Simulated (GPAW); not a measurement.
# The K edge of Ti

Ti in the cubic space group Fm3̄m; a = 4.060 Å. The nearest neighbours of the Ti atom in question are 12 Ti at 2.87 Å. The Ti K edge was computed with LDA in GPAW, from dipole transitions into the empty bands. One of the 8 atoms of the repeated cell carries a core hole, and the excited electron sits in the lowest empty state. Each line is drawn as a Gaussian of 0.94 eV full width that widens to 3.5 eV at 25 eV.

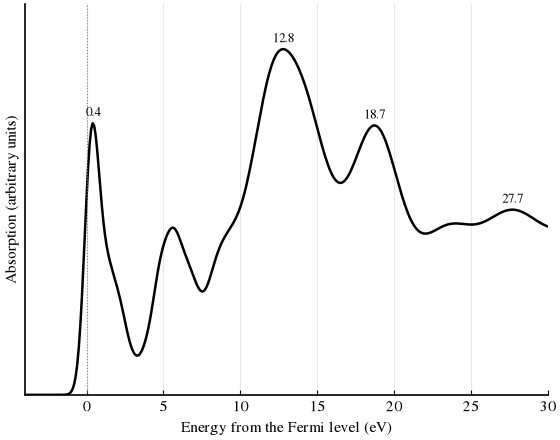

The strongest maximum lies 12.8 eV above the Fermi level, with others at 0.4 eV, 5.6 eV, 18.7 eV and 27.7 eV. Half of the greatest height is reached at −0.1 eV. Quadrupole transitions into the 3d states, which add to the pre-edge, are left out. The cell is small for a core hole: its images are 5.7 Å away. Ti normally takes another structure (P6₃/mmc).

The underlying crystal structure is not the ambient form of Ti, or its cell was measured under non-ambient conditions.

Measured cost of the runs behind these results (GPAW, LDA, Ti, cutoff 430 eV), all on 4 MPI ranks of Intel Xeon Platinum 8375C at 2.90GHz (Ice Lake), shared host:

| run | atoms | k-mesh | spectrum's k-mesh | empty bands | core hole | wall time |
| --- | --- | --- | --- | --- | --- | --- |
| SCF | 1 | 10×10×10 | – | – | – | 4.4 s |
| core-level spectrum | 8 | 5×5×5 | 7×7×7 | 123 | XCH | 64 s |
